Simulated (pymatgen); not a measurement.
# Which structure gives this powder pattern?

A compound of lithium and selenium in the ratio 2 : 1, with a density of 2.85 g/cm³, gives this powder pattern with Co Kα radiation (1.7903 Å). What is its structure?

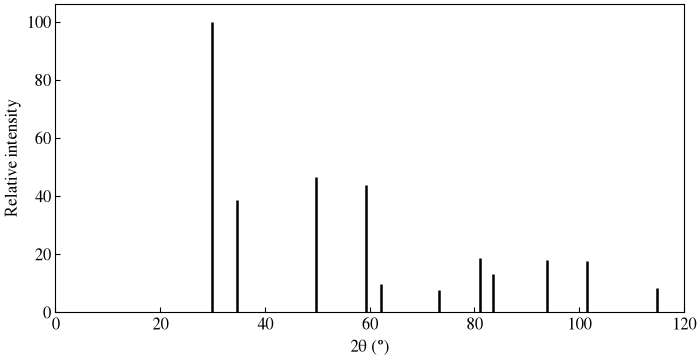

## Solution

1. With Co Kα radiation (1.7903 Å) the first seven lines stand at 2θ = 29.93°, 34.69°, 49.87°, 59.26°, 62.18°, 73.20° and 81.05°. Their sin² θ stand to each other as 3, 4, 8, 11, 12, 16 and 19, sums of three squares. Only lines with all indices odd or all even occur, so the lattice is face-centred cubic, with a = 6.005 Å.
2. A formula unit weighs 92.9 g/mol. With the density of 2.85 g/cm³ the cell holds ρa³N_A/M = 4.00 of them, so four.
3. The four selenium atoms take the points of the face-centred lattice. Eight lithium atoms fit where a cubic cell has eight equal places of high symmetry, at the quarters of its diagonals.

Li₂Se has the fluorite structure with the places of metal and nonmetal exchanged (antifluorite), space group Fm3̄m, a = 6.005 Å. Each lithium atom has four selenium neighbours at √3a/4 = 2.60 Å. (The pattern is a simulation.)

Run time: 2.5 s on 1 thread of Arm Neoverse N1, shared host (pymatgen, X-ray powder pattern, Li2Se).
